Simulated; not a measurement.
# C3H12AlNO: Born-Oppenheimer dynamics

Aim: follow C3H12AlNO for 30 steps with a Nosé-Hoover thermostat (300 K) and see how far bonds stretch and how energy moves between motion and potential.

Computed with an electronic-structure code, Gaussian basis. Level: revPBE/def2-SVP.

1 further run of the same task is left out (it didn't finish).

**1. The relaxed structure**

An earlier PBE0-D4 in a triple-zeta def2 set relaxation fixed the geometry.

18 atoms, charge 0, spin multiplicity 1.

Atoms are counted from 1 here; the program's logs count them from 0.

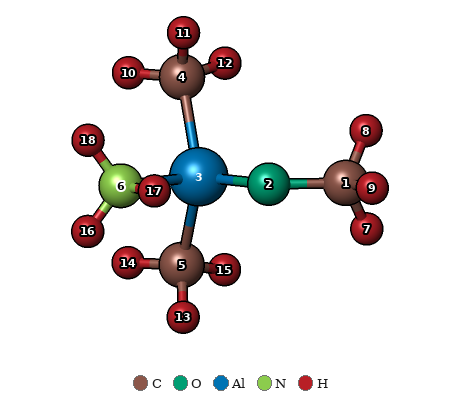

The geometry (carbon brown, oxygen teal, aluminium blue, nitrogen green, hydrogen red); atoms are numbered from 1 in the order of the file.

**2. Dynamics**

Input file in.yaml:

```yaml
crystal:
  periodic: [false, false, false]
  atoms:
    - {symbol: C, position_ang: [-0.560782, -2.151856, -1.286360]}
    - {symbol: O, position_ang: [-0.524040, -1.340784, -0.159380]}
    - {symbol: Al, position_ang: [0.093972, 0.274294, 0.060929]}
    - {symbol: C, position_ang: [2.054810, 0.469102, 0.099975]}
    - {symbol: C, position_ang: [-0.990651, 1.743028, -0.681151]}
    - {symbol: N, position_ang: [-0.451583, 0.183270, 2.032703]}
    - {symbol: H, position_ang: [-1.157431, -1.711724, -2.099247]}
    - {symbol: H, position_ang: [0.442769, -2.355400, -1.688899]}
    - {symbol: H, position_ang: [-1.013137, -3.120908, -1.042070]}
    - {symbol: H, position_ang: [2.372542, 1.434177, 0.511402]}
    - {symbol: H, position_ang: [2.547285, -0.316130, 0.684597]}
    - {symbol: H, position_ang: [2.479037, 0.413980, -0.908893]}
    - {symbol: H, position_ang: [-2.063389, 1.611002, -0.500310]}
    - {symbol: H, position_ang: [-0.706320, 2.720964, -0.275640]}
    - {symbol: H, position_ang: [-0.868154, 1.816866, -1.767585]}
    - {symbol: H, position_ang: [-1.157104, 0.856426, 2.308895]}
    - {symbol: H, position_ang: [-0.854863, -0.750166, 2.074484]}
    - {symbol: H, position_ang: [0.319537, 0.235162, 2.688351]}
basis:
  gaussian: {orbitals: def2-SVP}
hamiltonian: {xc: {name: revPBE}}
md: {timestep: 0.5 fs, n_steps: 30, ensemble: nvt_nose_hoover, temperature: 300, initial_velocities: maxwell_boltzmann, seed: 225}
```

On the command line:

```sh
> dft run in.yaml --threads 4 --pin off --events-out ev --progress --plain --max-ram 11315MiB
```

Output:

```text
Functional definition: revPBE
  name "revPBE"
  cite "Zhang & Yang, Phys. Rev. Lett. 80, 890 (1998) doi:10.1103/PhysRevLett.80.890"
  cite "Perdew, Burke & Ernzerhof, Phys. Rev. Lett. 77, 3865 (1996) doi:10.1103/PhysRevLett.77.3865"
  parameter kappa = 1.245
  parameter beta = 0.06672455060314922
  exchange = pbe_x(kappa = kappa, mu = beta*pi^2/3)
  correlation = pbe_c(beta = beta)
1678 factors; their error is unknown
mean field evaluation 1: about -13408.1854 eV, gradient 1.0e2 eV
mean field evaluation 2: about -13362.2141 eV, gradient 1.7e2 eV
mean field evaluation 4: about -13432.1344 eV, gradient 1.2e1 eV
mean field evaluation 8: about -13432.4088 eV, gradient 2.4e-1 eV
mean field evaluation 16: about -13432.3401 eV, gradient 2.9e-4 eV
mean field -13432.34008871 eV, -493.6293934929 hartree, gradient 6.2e-5 eV, S^2 0.000000; 0 other end points of the search recorded, 0 dependent functions left out
the calculation of the forces begins
reference -13432.34014086 eV, -493.6293954096 hartree; 29, 29 occupied and 119, 119 virtual orbitals, 1678 factors
md step     0: t =     0.00 fs  T =   300.0 K  F+E_penalty+E_count = -13432.34008871 eV  E_kin = 0.620448 eV  conserved = -13431.71964071 eV  (27 SCF iters)
these checks for a lower state are left out or cut short: starts, cluster_reference, orbital_swaps, neighbouring_geometries, increment
1678 factors; their error is unknown
mean field -13432.34174712 eV, -493.6294544383 hartree, gradient 9.5e-6 eV, S^2 0.000000; 0 other end points of the search recorded, 0 dependent functions left out
the calculation of the forces begins
reference -13432.34179935 eV, -493.6294563579 hartree; 29, 29 occupied and 119, 119 virtual orbitals, 1678 factors
md step     1: t =     0.50 fs  T =   300.8 K  F+E_penalty+E_count = -13432.34174712 eV  E_kin = 0.622108 eV  conserved = -13431.71963941 eV  (30 SCF iters)
these checks for a lower state are left out or cut short: starts, cluster_reference, orbital_swaps, neighbouring_geometries, increment
1678 factors; their error is unknown
mean field evaluation 32: about -13432.3153 eV, gradient 9.6e-6 eV
mean field -13432.31528516 eV, -493.6284819792 hartree, gradient 9.6e-6 eV, S^2 0.000000; 0 other end points of the search recorded, 0 dependent functions left out
the calculation of the forces begins
reference -13432.31533747 eV, -493.6284839018 hartree; 29, 29 occupied and 119, 119 virtual orbitals, 1678 factors
md step     2: t =     1.00 fs  T =   288.3 K  F+E_penalty+E_count = -13432.31528516 eV  E_kin = 0.596237 eV  conserved = -13431.71904800 eV  (30 SCF iters)
[... from here on, the SCF cycles and remarks between the steps are left out ...]
md step     3: t =     1.50 fs  T =   266.6 K  F+E_penalty+E_count = -13432.26961503 eV  E_kin = 0.551431 eV  conserved = -13431.71818530 eV  (31 SCF iters)
md step     4: t =     2.00 fs  T =   242.0 K  F+E_penalty+E_count = -13432.21790518 eV  E_kin = 0.500482 eV  conserved = -13431.71742834 eV  (31 SCF iters)
md step     5: t =     2.50 fs  T =   219.9 K  F+E_penalty+E_count = -13432.17188454 eV  E_kin = 0.454886 eV  conserved = -13431.71701203 eV  (32 SCF iters)
md step     6: t =     3.00 fs  T =   203.7 K  F+E_penalty+E_count = -13432.13817467 eV  E_kin = 0.421248 eV  conserved = -13431.71695366 eV  (31 SCF iters)
md step     7: t =     3.50 fs  T =   193.8 K  F+E_penalty+E_count = -13432.11783643 eV  E_kin = 0.400759 eV  conserved = -13431.71712323 eV  (32 SCF iters)
md step     8: t =     4.00 fs  T =   189.0 K  F+E_penalty+E_count = -13432.10819420 eV  E_kin = 0.390892 eV  conserved = -13431.71737342 eV  (31 SCF iters)
md step     9: t =     4.50 fs  T =   187.4 K  F+E_penalty+E_count = -13432.10506838 eV  E_kin = 0.387549 eV  conserved = -13431.71762306 eV  (32 SCF iters)
md step    10: t =     5.00 fs  T =   186.9 K  F+E_penalty+E_count = -13432.10414975 eV  E_kin = 0.386438 eV  conserved = -13431.71785446 eV  (32 SCF iters)
md step    11: t =     5.50 fs  T =   185.5 K  F+E_penalty+E_count = -13432.10148009 eV  E_kin = 0.383611 eV  conserved = -13431.71805820 eV  (31 SCF iters)
md step    12: t =     6.00 fs  T =   181.7 K  F+E_penalty+E_count = -13432.09377908 eV  E_kin = 0.375835 eV  conserved = -13431.71818610 eV  (31 SCF iters)
md step    13: t =     6.50 fs  T =   174.7 K  F+E_penalty+E_count = -13432.07925898 eV  E_kin = 0.361405 eV  conserved = -13431.71815484 eV  (32 SCF iters)
md step    14: t =     7.00 fs  T =   165.0 K  F+E_penalty+E_count = -13432.05885152 eV  E_kin = 0.341314 eV  conserved = -13431.71790191 eV  (32 SCF iters)
md step    15: t =     7.50 fs  T =   154.7 K  F+E_penalty+E_count = -13432.03701109 eV  E_kin = 0.319983 eV  conserved = -13431.71745943 eV  (32 SCF iters)
md step    16: t =     8.00 fs  T =   147.3 K  F+E_penalty+E_count = -13432.02103800 eV  E_kin = 0.304554 eV  conserved = -13431.71698633 eV  (31 SCF iters)
md step    17: t =     8.50 fs  T =   146.2 K  F+E_penalty+E_count = -13432.01852264 eV  E_kin = 0.302387 eV  conserved = -13431.71671462 eV  (30 SCF iters)
md step    18: t =     9.00 fs  T =   153.6 K  F+E_penalty+E_count = -13432.03376861 eV  E_kin = 0.317605 eV  conserved = -13431.71682902 eV  (32 SCF iters)
md step    19: t =     9.50 fs  T =   168.5 K  F+E_penalty+E_count = -13432.06501758 eV  E_kin = 0.348432 eV  conserved = -13431.71735128 eV  (32 SCF iters)
md step    20: t =    10.00 fs  T =   187.1 K  F+E_penalty+E_count = -13432.10418388 eV  E_kin = 0.386962 eV  conserved = -13431.71810754 eV  (32 SCF iters)
md step    21: t =    10.50 fs  T =   203.9 K  F+E_penalty+E_count = -13432.13955713 eV  E_kin = 0.421779 eV  conserved = -13431.71880271 eV  (31 SCF iters)
md step    22: t =    11.00 fs  T =   213.9 K  F+E_penalty+E_count = -13432.16033197 eV  E_kin = 0.442353 eV  conserved = -13431.71915925 eV  (30 SCF iters)
md step    23: t =    11.50 fs  T =   214.3 K  F+E_penalty+E_count = -13432.16085610 eV  E_kin = 0.443156 eV  conserved = -13431.71904609 eV  (30 SCF iters)
md step    24: t =    12.00 fs  T =   205.8 K  F+E_penalty+E_count = -13432.14264199 eV  E_kin = 0.425621 eV  conserved = -13431.71853642 eV  (32 SCF iters)
md step    25: t =    12.50 fs  T =   192.0 K  F+E_penalty+E_count = -13432.11325721 eV  E_kin = 0.397066 eV  conserved = -13431.71787317 eV  (32 SCF iters)
md step    26: t =    13.00 fs  T =   177.5 K  F+E_penalty+E_count = -13432.08265088 eV  E_kin = 0.367147 eV  conserved = -13431.71734700 eV  (32 SCF iters)
md step    27: t =    13.50 fs  T =   166.1 K  F+E_penalty+E_count = -13432.05874117 eV  E_kin = 0.343591 eV  conserved = -13431.71715166 eV  (32 SCF iters)
md step    28: t =    14.00 fs  T =   159.2 K  F+E_penalty+E_count = -13432.04445640 eV  E_kin = 0.329321 eV  conserved = -13431.71729422 eV  (32 SCF iters)
md step    29: t =    14.50 fs  T =   155.8 K  F+E_penalty+E_count = -13432.03755633 eV  E_kin = 0.322252 eV  conserved = -13431.71762220 eV  (32 SCF iters)
these checks for a lower state are left out or cut short: starts, cluster_reference, orbital_swaps, neighbouring_geometries, increment
1678 factors; their error is unknown
mean field -13432.03289254 eV, -493.6181042418 hartree, gradient 1.2e-5 eV, S^2 0.000000; 0 other end points of the search recorded, 0 dependent functions left out
the calculation of the forces begins
reference -13432.03294539 eV, -493.6181061843 hartree; 29, 29 occupied and 119, 119 virtual orbitals, 1678 factors
1678 factors; their error is unknown
mean field evaluation 256: about -13432.0869 eV, gradient 2.0e0 eV
mean field -13432.03289254 eV, -493.6181042418 hartree, gradient 1.3e-5 eV, S^2 0.000000; 1 other end points of the search recorded, 0 dependent functions left out
the calculation of the forces begins
reference -13432.03294539 eV, -493.6181061843 hartree; 29, 29 occupied and 119, 119 virtual orbitals, 1678 factors
md step    30: t =    15.00 fs  T =   153.5 K  F+E_penalty+E_count = -13432.03289254 eV  E_kin = 0.317449 eV  conserved = -13431.71792690 eV  (29 SCF iters)
Total energy: -13432.03294539 eV, -493.6181061843 hartree
Atom 0 at    -0.594940    -2.188405    -1.338230 Å, force     0.199957     0.315202     0.126818 eV/Å
Atom 1 at    -0.566074    -1.421847    -0.139583 Å, force     0.266730     0.619791    -0.255136 eV/Å
Atom 2 at     0.114989     0.265894     0.097931 Å, force     0.213020     0.470718    -1.019370 eV/Å
Atom 3 at     2.109190     0.517514     0.101493 Å, force    -0.516909    -0.374578    -0.013450 eV/Å
Atom 4 at    -1.006280     1.823154    -0.680380 Å, force    -1.317259    -1.294097    -0.758493 eV/Å
Atom 5 at    -0.429224     0.203464     2.006913 Å, force    -0.541425    -0.804077     1.055795 eV/Å
Atom 6 at    -1.200294    -1.660475    -2.155151 Å, force     0.490575    -0.501007     0.408705 eV/Å
Atom 7 at     0.470027    -2.389924    -1.726782 Å, force    -0.944014     0.056126     0.116508 eV/Å
Atom 8 at    -1.092103    -3.180488    -1.125690 Å, force     0.252587     0.347656    -0.239160 eV/Å
Atom 9 at     2.359784     1.510936     0.508978 Å, force     0.138260     0.493726    -0.410700 eV/Å
Atom 10 at     2.629234    -0.150438     0.789414 Å, force     0.189629    -0.728770     0.568799 eV/Å
Atom 11 at     2.599757     0.298615    -0.868378 Å, force     0.026684     0.471456    -0.155351 eV/Å
Atom 12 at    -2.140397     1.558604    -0.509223 Å, force     1.417058     0.377135    -0.366789 eV/Å
Atom 13 at    -0.920679     2.900955    -0.434408 Å, force     0.326182    -0.040400     0.275720 eV/Å
Atom 14 at    -0.858407     1.772149    -1.822153 Å, force    -0.260973     0.053100     0.965249 eV/Å
Atom 15 at    -1.222496     0.858806     2.179996 Å, force     0.308765    -0.564889     0.041940 eV/Å
Atom 16 at    -0.766316    -0.803225     1.976926 Å, force    -0.112761     0.925636     0.120695 eV/Å
Atom 17 at     0.221829     0.253505     2.816057 Å, force    -0.136105     0.177272    -0.461781 eV/Å
Dipole moment:    -0.204703    -0.004835     0.883674 e Å
```

Run time: 51 s. Hardware: 4 threads of Arm Neoverse V2, shared host.

**3. The trajectory**

One row in 2; energies are counted from the first frame:

```
time (fs)  T (K)  potential (meV)  conserved (meV)  C5–H13 (Å)
      0.0    300              0.0             0.00       1.096
      1.0    288             24.8             0.59       1.128
      2.0    242            122.2             2.21       1.157
      3.0    204            201.9             2.69       1.174
      4.0    189            231.9             2.27       1.176
      5.0    187            235.9             1.79       1.163
      6.0    182            246.3             1.45       1.136
      7.0    165            281.2             1.74       1.104
      8.0    147            319.1             2.66       1.076
      9.0    154            306.3             2.81       1.061
     10.0    187            235.9             1.53       1.066
     11.0    214            179.8             0.48       1.088
     12.0    206            197.4             1.10       1.119
     13.0    178            257.4             2.29       1.149
     14.0    159            295.6             2.35       1.170
     15.0    153            307.2             1.71       1.177
```

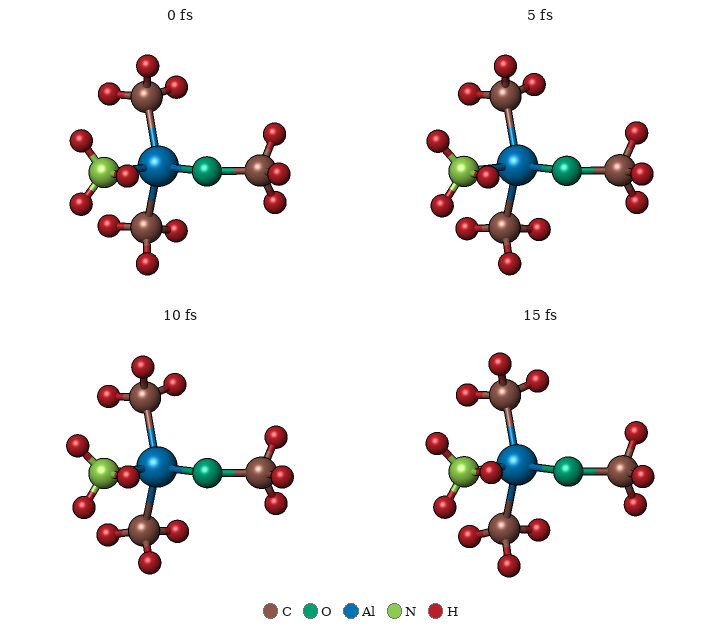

Four frames; sticks are those of the first frame.

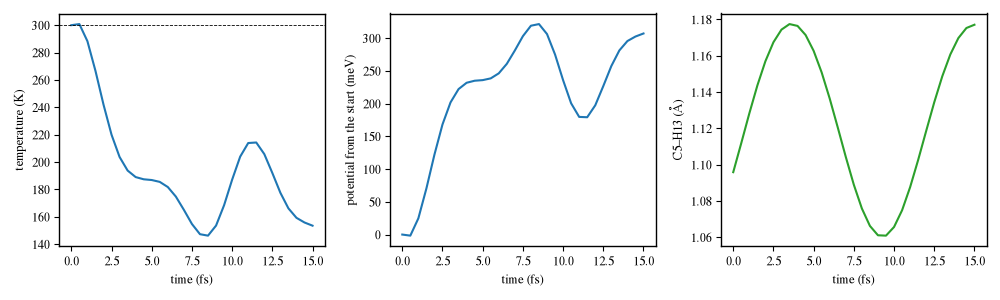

Temperature (the set value dashed), potential energy and the bond that swings most.

Positions (Å) and forces (eV/Å) at 15.0 fs:

```xyz
18

C    -0.595   -2.188   -1.338    0.200    0.315    0.127
O    -0.566   -1.422   -0.140    0.267    0.620   -0.255
Al    0.115    0.266    0.098    0.213    0.471   -1.019
C     2.109    0.518    0.101   -0.517   -0.375   -0.013
C    -1.006    1.823   -0.680   -1.317   -1.294   -0.758
N    -0.429    0.203    2.007   -0.541   -0.804    1.056
H    -1.200   -1.660   -2.155    0.491   -0.501    0.409
H     0.470   -2.390   -1.727   -0.944    0.056    0.117
H    -1.092   -3.180   -1.126    0.253    0.348   -0.239
H     2.360    1.511    0.509    0.138    0.494   -0.411
H     2.629   -0.150    0.789    0.190   -0.729    0.569
H     2.600    0.299   -0.868    0.027    0.471   -0.155
H    -2.140    1.559   -0.509    1.417    0.377   -0.367
H    -0.921    2.901   -0.434    0.326   -0.040    0.276
H    -0.858    1.772   -1.822   -0.261    0.053    0.965
H    -1.222    0.859    2.180    0.309   -0.565    0.042
H    -0.766   -0.803    1.977   -0.113    0.926    0.121
H     0.222    0.254    2.816   -0.136    0.177   -0.462
```

**4. Summary of results**

| quantity | value |
| --- | --- |
| length | 30 steps of 0.5 fs |
| temperature, first and last frame | 300, 153 K |
| temperature, second half | mean 175 K, from 146 to 214 K |
| swing of the potential | 323 meV |
| largest change of the conserved energy | 2.93 meV |
| range of C5–H13 | 1.061 to 1.177 Å |

What this shows: From 300 K at the start the temperature swings between 146 and 301 K: with 18 atoms it has no steady value yet; starting near a minimum, about half of the kinetic energy flows into the potential. The conserved energy moves by 2.93 meV, 0.9 % of the potential's swing, so the step is short enough for this stretch. C5–H13 swings most, by 0.12 Å; no bond breaks. A run of 15 fs gives no averages.
